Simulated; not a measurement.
# Electron bands of AgBr

AgBr (space group Fm3̄m, No. 225), with a = 5.740 Å. The plot shows bands taken from an LDA calculation by the program (a plane-wave cutoff of 294 eV and 10 × 10 × 10 k-points). Dots are the computed points. Zero is the top of the valence band.

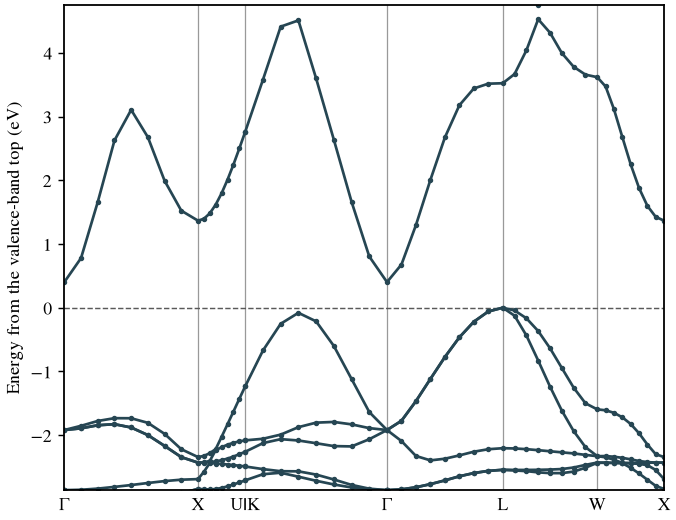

**Where on the path does the valence band peak?** At L.

**Where does the lowest empty state lie?** At Γ.

**Is the gap on this path direct, and how large is it?** Indirect, 0.40 eV; the smallest vertical gap is 2.32 eV.

LDA as a rule gives too small a gap, so the measured one is probably larger. The run leaves out spin–orbit coupling, which splits some of these bands by up to a few tenths of an eV.

Wall times of the underlying runs (LDA, AgBr, 2 atoms, k-mesh 10×10×10, cutoff 294 eV), all on 4 threads of Arm Neoverse V1, shared host:

| run | dense mesh | wall time |
| --- | --- | --- |
| SCF | – | 0.6 s |
| SCF, dense-mesh levels and bands, from a saved state | 16×16×16 | 1.9 s |
